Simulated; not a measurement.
**Run report: C3H9Cl3InP, molecular dynamics (part 1 of 4)**

System: C3H9Cl3InP, SMILES C[P+](C)(C)[In-]([Cl])([Cl])[Cl].
Method: RKS PBE/def2-SVP.

The geometry comes from this level: PBE0-D4/def2-TZVP. Figures and captions count atoms from 1; the log counts them from 0 in places.

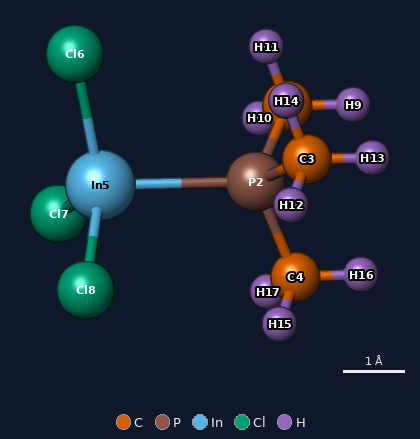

**Figure 1.** The starting structure (ball-and-stick view, seen at a tilt; atoms are numbered from 1 in the order of the input). Sticks mark near contacts. Bond lengths as drawn: Cl–In 2.35 Å, C–H 1.09 Å, C–P 1.81 Å and In–P 2.58 Å.

### The input
```yaml
crystal:
  periodic: [false, false, false]
  atoms:
    - {symbol: C, position_ang: [1.072196, 1.036156, -1.122450]}
    - {symbol: P, position_ang: [0.082472, -0.070512, -0.089797]}
    - {symbol: C, position_ang: [1.245522, -1.157303, 0.768575]}
    - {symbol: C, position_ang: [-0.870193, -1.116768, -1.216019]}
    - {symbol: In, position_ang: [-1.431905, 1.224928, 1.553067]}
    - {symbol: Cl, position_ang: [0.161236, 2.398779, 2.813727]}
    - {symbol: Cl, position_ang: [-2.729515, 2.498497, 0.070147]}
    - {symbol: Cl, position_ang: [-2.530308, -0.537395, 2.645283]}
    - {symbol: H, position_ang: [1.707623, 0.474700, -1.810714]}
    - {symbol: H, position_ang: [0.402220, 1.685586, -1.688628]}
    - {symbol: H, position_ang: [1.692573, 1.661683, -0.478209]}
    - {symbol: H, position_ang: [0.683495, -1.867839, 1.377232]}
    - {symbol: H, position_ang: [1.878000, -1.699203, 0.062130]}
    - {symbol: H, position_ang: [1.868953, -0.555419, 1.432146]}
    - {symbol: H, position_ang: [-1.454335, -1.828284, -0.629672]}
    - {symbol: H, position_ang: [-0.216708, -1.657314, -1.904193]}
    - {symbol: H, position_ang: [-1.561337, -0.490280, -1.782623]}
basis:
  gaussian: {orbitals: def2-SVP}
hamiltonian: {xc: {name: PBE}}
md: {timestep: 1 fs, n_steps: 50, ensemble: nvt_langevin, temperature: 700, initial_velocities: maxwell_boltzmann, friction: 0.01, seed: 605}
```

Machine: 4 CPU threads, shared host.

Launch command:
```bash
dft run in.yaml --threads 4 --pin off --events-out ev --progress --plain --max-ram 46080MiB --backend cuda --devices 0, --max-vram 37GiB
```

### Output
```
Functional definition: PBE
  name "PBE"
  cite "Perdew, Burke & Ernzerhof, Phys. Rev. Lett. 77, 3865 (1996) doi:10.1103/PhysRevLett.77.3865"
  parent pbe
  parameter kappa = 0.804
  parameter beta = 0.06672455060314922
  exchange = pbe_x(kappa = kappa, mu = beta*pi^2/3)
  correlation = pbe_c(beta = beta)
2104 factors; their error is unknown
mean field evaluation 1: about -55236.9262 eV, gradient 8.0e1 eV
mean field evaluation 2: about -55218.3940 eV, gradient 1.1e2 eV
mean field evaluation 4: about -55252.3300 eV, gradient 5.9e0 eV
mean field evaluation 8: about -55252.4248 eV, gradient 2.8e-1 eV
mean field evaluation 16: about -55252.3498 eV, gradient 1.2e-3 eV
mean field -55252.34977722 eV, -2030.4864029250 hartree, gradient 5.7e-5 eV, S^2 0.000000; 0 other end points of the search recorded, 0 dependent functions left out
the calculation of the forces begins
reference -55252.34983396 eV, -2030.4864050104 hartree; 57, 57 occupied and 128, 128 virtual orbitals, 2104 factors
md step     0: t =     0.00 fs  T =   658.8 K  F+E_penalty+E_count = -55252.34977722 eV  E_kin = 1.447712 eV  (29 SCF iters)
these checks for a lower state are left out or cut short: starts, cluster_reference, orbital_swaps, neighbouring_geometries, increment
2104 factors; their error is unknown
mean field -55252.18883467 eV, -2030.4804883953 hartree, gradient 1.9e-5 eV, S^2 0.000000; 0 other end points of the search recorded, 0 dependent functions left out
the calculation of the forces begins
reference -55252.18889153 eV, -2030.4804904851 hartree; 57, 57 occupied and 128, 128 virtual orbitals, 2104 factors
md step     1: t =     1.00 fs  T =   581.6 K  F+E_penalty+E_count = -55252.18883467 eV  E_kin = 1.277986 eV  (29 SCF iters)
[... from here on the SCF iterations and repeated set-up lines of each step are left out, up to the last step ...]
md step     2: t =     2.00 fs  T =   518.4 K  F+E_penalty+E_count = -55251.94154977 eV  E_kin = 1.139088 eV  (28 SCF iters)
md step     3: t =     3.00 fs  T =   438.8 K  F+E_penalty+E_count = -55251.82082515 eV  E_kin = 0.964198 eV  (29 SCF iters)
md step     4: t =     4.00 fs  T =   379.7 K  F+E_penalty+E_count = -55251.79023713 eV  E_kin = 0.834337 eV  (29 SCF iters)
md step     5: t =     5.00 fs  T =   322.3 K  F+E_penalty+E_count = -55251.74956496 eV  E_kin = 0.708236 eV  (29 SCF iters)
md step     6: t =     6.00 fs  T =   325.7 K  F+E_penalty+E_count = -55251.70754777 eV  E_kin = 0.715791 eV  (29 SCF iters)
md step     7: t =     7.00 fs  T =   342.0 K  F+E_penalty+E_count = -55251.68951325 eV  E_kin = 0.751615 eV  (29 SCF iters)
md step     8: t =     8.00 fs  T =   341.8 K  F+E_penalty+E_count = -55251.72392390 eV  E_kin = 0.750996 eV  (29 SCF iters)
md step     9: t =     9.00 fs  T =   396.5 K  F+E_penalty+E_count = -55251.84851484 eV  E_kin = 0.871243 eV  (29 SCF iters)
md step    10: t =    10.00 fs  T =   456.4 K  F+E_penalty+E_count = -55252.04747446 eV  E_kin = 1.002834 eV  (29 SCF iters)
md step    11: t =    11.00 fs  T =   523.8 K  F+E_penalty+E_count = -55252.17747410 eV  E_kin = 1.150958 eV  (29 SCF iters)
md step    12: t =    12.00 fs  T =   492.3 K  F+E_penalty+E_count = -55252.10531594 eV  E_kin = 1.081866 eV  (29 SCF iters)
md step    13: t =    13.00 fs  T =   401.6 K  F+E_penalty+E_count = -55251.93386974 eV  E_kin = 0.882515 eV  (29 SCF iters)
md step    14: t =    14.00 fs  T =   380.7 K  F+E_penalty+E_count = -55251.85051010 eV  E_kin = 0.836641 eV  (29 SCF iters)
md step    15: t =    15.00 fs  T =   383.7 K  F+E_penalty+E_count = -55251.86422870 eV  E_kin = 0.843218 eV  (30 SCF iters)
md step    16: t =    16.00 fs  T =   359.2 K  F+E_penalty+E_count = -55251.86005237 eV  E_kin = 0.789264 eV  (30 SCF iters)
md step    17: t =    17.00 fs  T =   346.0 K  F+E_penalty+E_count = -55251.79931101 eV  E_kin = 0.760256 eV  (30 SCF iters)
md step    18: t =    18.00 fs  T =   331.1 K  F+E_penalty+E_count = -55251.71839105 eV  E_kin = 0.727635 eV  (30 SCF iters)
md step    19: t =    19.00 fs  T =   367.4 K  F+E_penalty+E_count = -55251.71803545 eV  E_kin = 0.807425 eV  (31 SCF iters)
md step    20: t =    20.00 fs  T =   420.8 K  F+E_penalty+E_count = -55251.85537538 eV  E_kin = 0.924706 eV  (30 SCF iters)
md step    21: t =    21.00 fs  T =   468.4 K  F+E_penalty+E_count = -55252.03139943 eV  E_kin = 1.029211 eV  (29 SCF iters)
md step    22: t =    22.00 fs  T =   563.4 K  F+E_penalty+E_count = -55252.10017434 eV  E_kin = 1.238080 eV  (30 SCF iters)
md step    23: t =    23.00 fs  T =   509.8 K  F+E_penalty+E_count = -55251.98668182 eV  E_kin = 1.120162 eV  (29 SCF iters)
md step    24: t =    24.00 fs  T =   450.7 K  F+E_penalty+E_count = -55251.81878960 eV  E_kin = 0.990268 eV  (30 SCF iters)
md step    25: t =    25.00 fs  T =   434.3 K  F+E_penalty+E_count = -55251.78002302 eV  E_kin = 0.954349 eV  (30 SCF iters)
md step    26: t =    26.00 fs  T =   452.3 K  F+E_penalty+E_count = -55251.83727637 eV  E_kin = 0.993951 eV  (30 SCF iters)
md step    27: t =    27.00 fs  T =   416.4 K  F+E_penalty+E_count = -55251.82574282 eV  E_kin = 0.915064 eV  (30 SCF iters)
md step    28: t =    28.00 fs  T =   328.1 K  F+E_penalty+E_count = -55251.73393724 eV  E_kin = 0.720897 eV  (30 SCF iters)
md step    29: t =    29.00 fs  T =   307.8 K  F+E_penalty+E_count = -55251.66541043 eV  E_kin = 0.676259 eV  (30 SCF iters)
md step    30: t =    30.00 fs  T =   326.9 K  F+E_penalty+E_count = -55251.68339564 eV  E_kin = 0.718278 eV  (30 SCF iters)
md step    31: t =    31.00 fs  T =   377.7 K  F+E_penalty+E_count = -55251.77545209 eV  E_kin = 0.830050 eV  (30 SCF iters)
md step    32: t =    32.00 fs  T =   402.3 K  F+E_penalty+E_count = -55251.85766960 eV  E_kin = 0.883977 eV  (30 SCF iters)
md step    33: t =    33.00 fs  T =   404.8 K  F+E_penalty+E_count = -55251.87222452 eV  E_kin = 0.889521 eV  (30 SCF iters)
md step    34: t =    34.00 fs  T =   453.0 K  F+E_penalty+E_count = -55251.85273936 eV  E_kin = 0.995430 eV  (30 SCF iters)
md step    35: t =    35.00 fs  T =   469.1 K  F+E_penalty+E_count = -55251.84635061 eV  E_kin = 1.030708 eV  (30 SCF iters)
md step    36: t =    36.00 fs  T =   515.5 K  F+E_penalty+E_count = -55251.89626384 eV  E_kin = 1.132697 eV  (30 SCF iters)
md step    37: t =    37.00 fs  T =   527.3 K  F+E_penalty+E_count = -55251.88371757 eV  E_kin = 1.158678 eV  (30 SCF iters)
md step    38: t =    38.00 fs  T =   433.1 K  F+E_penalty+E_count = -55251.73842515 eV  E_kin = 0.951603 eV  (30 SCF iters)
md step    39: t =    39.00 fs  T =   357.7 K  F+E_penalty+E_count = -55251.59972767 eV  E_kin = 0.786011 eV  (30 SCF iters)
md step    40: t =    40.00 fs  T =   335.6 K  F+E_penalty+E_count = -55251.55910217 eV  E_kin = 0.737497 eV  (31 SCF iters)
md step    41: t =    41.00 fs  T =   414.9 K  F+E_penalty+E_count = -55251.60901761 eV  E_kin = 0.911791 eV  (30 SCF iters)
md step    42: t =    42.00 fs  T =   441.0 K  F+E_penalty+E_count = -55251.67775332 eV  E_kin = 0.969115 eV  (30 SCF iters)
md step    43: t =    43.00 fs  T =   498.6 K  F+E_penalty+E_count = -55251.72742377 eV  E_kin = 1.095577 eV  (30 SCF iters)
md step    44: t =    44.00 fs  T =   510.6 K  F+E_penalty+E_count = -55251.75767330 eV  E_kin = 1.121927 eV  (30 SCF iters)
md step    45: t =    45.00 fs  T =   507.5 K  F+E_penalty+E_count = -55251.74412794 eV  E_kin = 1.115183 eV  (30 SCF iters)
md step    46: t =    46.00 fs  T =   522.7 K  F+E_penalty+E_count = -55251.75636676 eV  E_kin = 1.148578 eV  (29 SCF iters)
md step    47: t =    47.00 fs  T =   606.1 K  F+E_penalty+E_count = -55251.86065271 eV  E_kin = 1.331937 eV  (30 SCF iters)
md step    48: t =    48.00 fs  T =   603.5 K  F+E_penalty+E_count = -55251.84784452 eV  E_kin = 1.326061 eV  (30 SCF iters)
md step    49: t =    49.00 fs  T =   495.8 K  F+E_penalty+E_count = -55251.67139093 eV  E_kin = 1.089377 eV  (30 SCF iters)
these checks for a lower state are left out or cut short: starts, cluster_reference, orbital_swaps, neighbouring_geometries, increment
2104 factors; their error is unknown
mean field -55251.50735493 eV, -2030.4554444768 hartree, gradient 2.4e-5 eV, S^2 0.000000; 0 other end points of the search recorded, 0 dependent functions left out
the calculation of the forces begins
reference -55251.50741118 eV, -2030.4554465440 hartree; 57, 57 occupied and 128, 128 virtual orbitals, 2104 factors
2104 factors; their error is unknown
mean field evaluation 416: about -55215.4782 eV, gradient 1.1e2 eV
mean field -55251.50735493 eV, -2030.4554444768 hartree, gradient 2.4e-5 eV, S^2 0.000000; 1 other end points of the search recorded, 0 dependent functions left out
the calculation of the forces begins
reference -55251.50741118 eV, -2030.4554465440 hartree; 57, 57 occupied and 128, 128 virtual orbitals, 2104 factors
md step    50: t =    50.00 fs  T =   442.1 K  F+E_penalty+E_count = -55251.50735493 eV  E_kin = 0.971371 eV  (31 SCF iters)
```

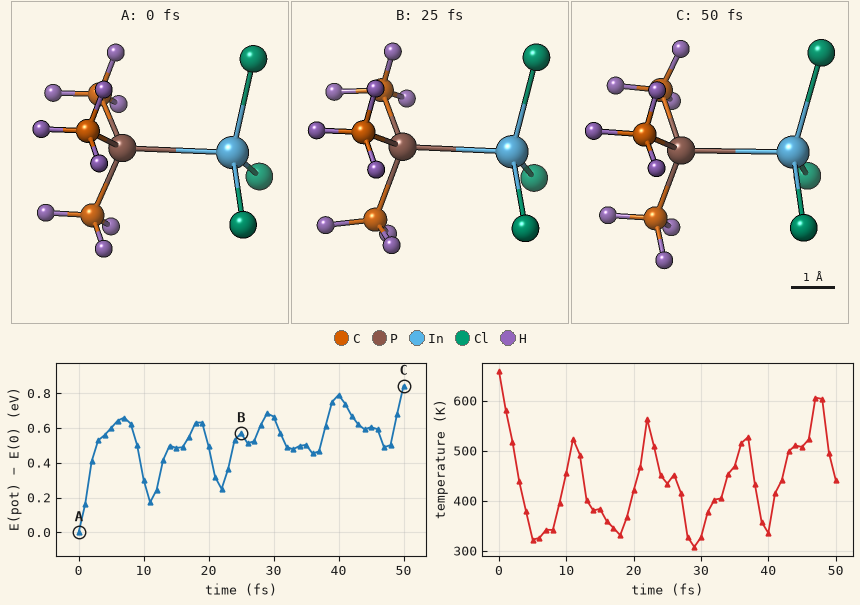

**Figure 2.** Frames of the molecular dynamics (ball-and-stick, seen at an oblique angle) above the curves, on which the letters mark them. The trajectory kept here has 51 frames over 50 fs. The temperature starts at 659 K, ranges from 308 to 659 K and averages 446 K over the second half. The potential energy ends 0.842 eV above its first value. After an unweighted best fit of the last frame on the first, the root-mean-square displacement is 0.18 Å, and Cl8 has moved furthest (0.31 Å).

```
Total energy: -55251.50741118 eV, -2030.4554465440 hartree
Atom 0 at     0.967508     0.644412    -1.168365 Å, force     1.624512     0.201888    -2.605497 eV/Å
Atom 1 at    -0.030658    -0.251684    -0.029499 Å, force    -0.363182     0.130814     1.268804 eV/Å
Atom 2 at     1.222899    -1.162520     0.974891 Å, force    -1.231667     0.065308     1.476071 eV/Å
Atom 3 at    -1.097108    -1.340874    -0.977820 Å, force    -1.756903    -2.088946    -1.296684 eV/Å
Atom 4 at    -1.445286     1.314770     1.537606 Å, force    -0.122214     0.414626     0.093551 eV/Å
Atom 5 at     0.195305     2.590827     2.905271 Å, force    -0.647432    -0.523687    -0.594676 eV/Å
Atom 6 at    -2.769727     2.606708    -0.152157 Å, force     0.565893    -0.584074     0.754445 eV/Å
Atom 7 at    -2.445669    -0.625203     2.683141 Å, force     0.176510     0.536254    -0.283478 eV/Å
Atom 8 at     1.675202    -0.011524    -1.869780 Å, force    -1.507813     0.872855     1.063418 eV/Å
Atom 9 at     0.290659     1.310738    -1.809053 Å, force     0.914597    -0.403901     0.637149 eV/Å
Atom 10 at     1.702645     1.204356    -0.553072 Å, force    -0.273404     0.496399    -0.155157 eV/Å
Atom 11 at     0.705594    -1.996912     1.570087 Å, force     0.500511     1.266115    -0.036065 eV/Å
Atom 12 at     1.884901    -1.691880     0.336115 Å, force     1.216109    -0.680935    -1.232012 eV/Å
Atom 13 at     1.826071    -0.387483     1.578122 Å, force    -0.940435    -1.004748    -0.357154 eV/Å
Atom 14 at    -1.633696    -2.101219    -0.291555 Å, force     0.200398     1.344780    -0.448856 eV/Å
Atom 15 at    -0.466095    -2.083041    -1.560498 Å, force    -0.217064     0.771422    -0.094917 eV/Å
Atom 16 at    -1.908966    -0.831254    -1.725437 Å, force     1.861584    -0.814172     1.811061 eV/Å
Dipole moment:     0.997049    -1.090588    -1.105893 e Å
```

### Trajectory as extended XYZ (Å, eV, eV/Å), 46 of the 51 frames kept, from step=0 to step=50
```
17
Properties=species:S:1:pos:R:3:forces:R:3 step=0 time_fs=0.0 energy=-55252.34978 temperature=658.8
C     1.0722    1.0362   -1.1224   -0.0052  -0.0881   0.0029
P     0.0825   -0.0705   -0.0898   -0.1806   0.1556   0.1974
C     1.2455   -1.1573    0.7686   -0.0108   0.0156  -0.0861
C    -0.8702   -1.1168   -1.2160    0.0868   0.0115   0.0078
In   -1.4319    1.2249    1.5531   -0.0049   0.0037   0.0048
Cl    0.1612    2.3988    2.8137    0.4190   0.2831   0.3011
Cl   -2.7295    2.4985    0.0701   -0.3127   0.3097  -0.3933
Cl   -2.5303   -0.5374    2.6453   -0.2616  -0.4603   0.2600
H     1.7076    0.4747   -1.8107    0.3379  -0.2718  -0.3658
H     0.4022    1.6856   -1.6886   -0.3495   0.3463  -0.2703
H     1.6926    1.6617   -0.4782    0.2997   0.3330   0.3375
H     0.6835   -1.8678    1.3772   -0.2946  -0.3478   0.3271
H     1.8780   -1.6992    0.0621    0.3389  -0.2912  -0.3487
H     1.8690   -0.5554    1.4321    0.3000   0.3119   0.3555
H    -1.4543   -1.8283   -0.6297   -0.3147  -0.3458   0.3075
H    -0.2167   -1.6573   -1.9042    0.3200  -0.2897  -0.3657
H    -1.5613   -0.4903   -1.7826   -0.3678   0.3244  -0.2717
17
Properties=species:S:1:pos:R:3:forces:R:3 step=1 time_fs=1.0 energy=-55252.18884 temperature=581.6
C     1.0692    1.0225   -1.1277    0.1492   0.9827   0.5110
P     0.0833   -0.0754   -0.0901   -0.1488   0.1733   0.2491
C     1.2405   -1.1524    0.7819    0.2785  -0.8800  -1.5816
C    -0.8767   -1.1081   -1.2128    1.9108  -1.3293   0.2978
In   -1.4305    1.2247    1.5531   -0.0684   0.0492  -0.0567
Cl    0.1616    2.4024    2.8114    0.4147   0.2779   0.3007
Cl   -2.7341    2.5062    0.0696   -0.2516   0.2454  -0.3277
Cl   -2.5295   -0.5393    2.6458   -0.2461  -0.4367   0.2475
H     1.7169    0.4824   -1.8000    0.4819  -0.6473  -0.7753
H     0.3817    1.6777   -1.7009    0.1233   0.0840   0.0836
H     1.7473    1.6360   -0.4792   -0.4699  -0.0202  -0.1511
H     0.6770   -1.8690    1.3642   -0.4340  -0.4521   0.6960
H     1.8629   -1.7373    0.0513   -0.1718   0.2772   0.2471
H     1.8855   -0.5580    1.3959    0.6893   0.6573   0.8979
H    -1.4222   -1.8519   -0.6646   -0.8057  -0.6339   0.8428
H    -0.2509   -1.6899   -1.9146    0.2640   0.1675  -0.1691
H    -1.5402   -0.5090   -1.7453   -1.7153   1.4849  -1.3121
17
Properties=species:S:1:pos:R:3:forces:R:3 step=2 time_fs=2.0 energy=-55251.94155 temperature=518.4
C     1.0659    1.0093   -1.1316    0.3612   1.7206   0.5757
P     0.0835   -0.0801   -0.0900   -0.1129   0.2044   0.2839
C     1.2342   -1.1473    0.7933    0.5122  -1.6762  -2.3550
C    -0.8825   -1.1003   -1.2083    2.9067  -2.6888   0.3519
In   -1.4289    1.2241    1.5533   -0.1327   0.1154  -0.1208
Cl    0.1624    2.4063    2.8093    0.4046   0.2691   0.2958
Cl   -2.7392    2.5140    0.0683   -0.1835   0.1744  -0.2554
Cl   -2.5290   -0.5405    2.6462   -0.2356  -0.4213   0.2402
H     1.7271    0.4855   -1.7996    0.4223  -0.8116  -0.9153
H     0.3588    1.6705   -1.7157    0.6040  -0.1999   0.4525
H     1.7973    1.6112   -0.4833   -1.1019  -0.2278  -0.4803
H     0.6642   -1.8748    1.3594   -0.3438  -0.3027   0.8142
H     1.8516   -1.7717    0.0424   -0.5625   0.7535   0.7148
H     1.9082   -0.5558    1.3671    0.7909   0.7337   1.1144
H    -1.3982   -1.8861   -0.6894   -0.9387  -0.4849   1.0061
H    -0.2797   -1.7270   -1.9275    0.1069   0.7424   0.1374
H    -1.5374   -0.5143   -1.7214   -2.4974   2.0997  -1.8600
17
Properties=species:S:1:pos:R:3:forces:R:3 step=3 time_fs=3.0 energy=-55251.82083 temperature=438.8
C     1.0624    0.9970   -1.1336    0.7255   1.9489   0.1804
P     0.0830   -0.0847   -0.0901   -0.0753   0.2586   0.3637
C     1.2279   -1.1433    0.8025    0.7750  -2.0605  -2.2759
C    -0.8865   -1.0937   -1.2016    2.3389  -3.2497  -0.2576
In   -1.4270    1.2232    1.5533   -0.1929   0.1829  -0.1766
Cl    0.1636    2.4101    2.8075    0.3909   0.2585   0.2882
Cl   -2.7440    2.5218    0.0668   -0.1180   0.1057  -0.1862
Cl   -2.5290   -0.5413    2.6467   -0.2257  -0.4062   0.2330
H     1.7398    0.4822   -1.8094    0.0989  -0.7338  -0.7292
H     0.3388    1.6598   -1.7318    0.9725  -0.3945   0.7522
H     1.8358    1.5836   -0.4918   -1.4948  -0.2533  -0.6094
H     0.6504   -1.8851    1.3644   -0.0945   0.0503   0.7380
H     1.8355   -1.7952    0.0423   -0.7051   0.9806   0.8885
H     1.9388   -0.5468    1.3466    0.4615   0.4557   0.9592
H    -1.3824   -1.9253   -0.7028   -0.8134   0.0384   0.8848
H    -0.3027   -1.7582   -1.9370   -0.0070   1.2259   0.3766
H    -1.5571   -0.4995   -1.7161   -2.0364   1.5924  -1.4296
```

Run time: the run behind this (17 atoms in its input) took 68 s of wall time on one NVIDIA H100 GPU, with 4 threads of AMD EPYC 7R13. The machine and GPU were shared, so the time is rough. The program was a development build.
